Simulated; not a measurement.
# Single-point calculation, with input and output: HfBrCl₂F

HfBrCl₂F, SMILES [F][Hf]([Cl])([Cl])[Br], computed with RHF, rpa/ANO-RCC-VTZP.

The geometry comes from this level: PBE0-D4/def2-TZVP.

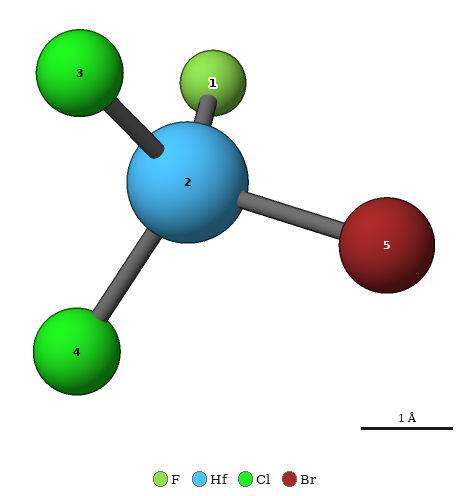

Figure 1. The structure (ball-and-stick view, seen at a tilt; atoms are numbered from 1 in the order of the input). Sticks mark near contacts. Bond lengths as drawn: Br–Hf 2.48 Å, Cl–Hf 2.32 Å and F–Hf 1.88 Å.

The input
```yaml
crystal:
  periodic: [false, false, false]
  atoms:
    - {symbol: F, position_ang: [-0.348725, -0.370731, 1.889378]}
    - {symbol: Hf, position_ang: [-0.006088, -0.055124, 0.068115]}
    - {symbol: Cl, position_ang: [1.965051, -1.134560, -0.517529]}
    - {symbol: Cl, position_ang: [-1.772339, -0.901076, -1.180192]}
    - {symbol: Br, position_ang: [0.212001, 2.387790, -0.301171]}
basis:
  gaussian: {orbitals: ANO-RCC-VTZP}
hamiltonian: {xc: {name: HF}}
correlation: {method: rpa, electrons: outside_noble_gas}
```

Hardware: 4 threads of AMD EPYC, 23 GiB of memory available, shared host.

Launch command:
```bash
dft run in.yaml --threads 4 --pin off --events-out ev --progress --plain --max-ram 10444MiB
```

What the program printed
```
Functional definition: HF
  name "HF"
  cite "Fock, Z. Phys. 61, 126 (1930) doi:10.1007/BF01340294"
  parent pbe
  exchange = exact_x
  correlation = 0
1918 factors; integrals over basis functions are off by at most 1.1e-3 eV
mean field evaluation 1: about -508879.8779 eV, gradient 4.2e1 eV
mean field evaluation 2: about -508879.9382 eV, gradient 4.2e1 eV
mean field evaluation 4: about -508883.6815 eV, gradient 8.8e0 eV
mean field evaluation 8: about -508883.7331 eV, gradient 5.1e-1 eV
mean field evaluation 16: about -508883.7339 eV, gradient 2.6e-6 eV
mean field -508883.73386898 eV, -18701.1322859015 hartree, gradient 2.6e-6 eV, S^2 0.000000; 0 other end points of the search recorded, 0 dependent functions left out
59 core orbitals not correlated, not the lowest: weight in the atoms' cores, before any rotation towards them, 0.873 or more for the frozen orbitals, at most 0.128 for the correlated occupied ones
reference -508883.73386898 eV, -18701.1322859015 hartree; 16, 16 occupied and 170, 170 virtual orbitals, 1918 factors
Total energy: -508911.23461425 eV, -18702.1429196494 hartree
Relativity: scalar
```

Summary

| quantity | value |
| --- | --- |
| outcome | converged |
| total energy | −508911.2346 eV |
| mean-field energy | −508883.7339 eV |
| SCF solution under orbital rotations | stable |
| wall time | 21 s (CPU time 76 s) |
| peak memory | 1.2 GiB |
